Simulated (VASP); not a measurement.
# Atoms in BeTe

BeTe, cubic, space group F4̄3m (No. 216), with a = 5.615 Å. The picture shows the structure after relaxing cell and atoms with PBEsol in VASP.

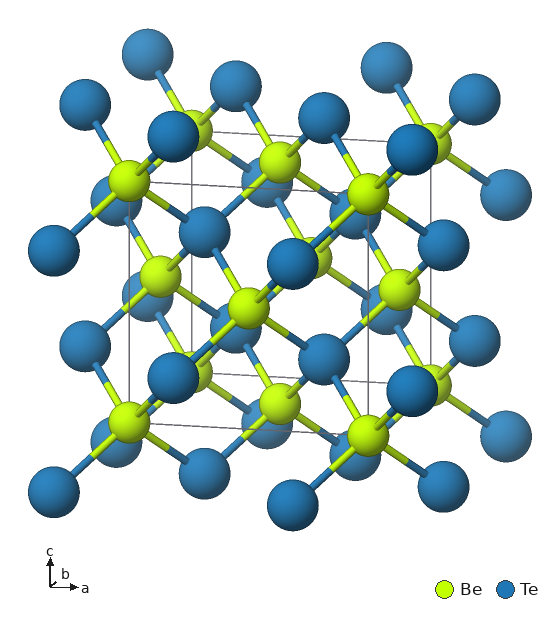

The frame is the conventional cell. Atoms beyond the cell are drawn where they complete the neighbours of those inside.

**How many Te atoms surround each Be, and how are they arranged?** Four Te, at the corners of a regular tetrahedron, 2.43 Å away.

**And seen from Te: to which atoms is it bound?** To four Be.

**Which formula do these two numbers give?** Each Be has 4 bonds to Te and each Te has 4 to Be, so there is 4/4 = 1 Te for each Be: BeTe.

The run (VASP, cell relaxation, PBEsol, spin-orbit, BeTe, 2 atoms, k-mesh 6×6×6, cutoff 450 eV) took 58 s on 2 MPI ranks of AMD EPYC 7R43 (Zen 3), shared host.
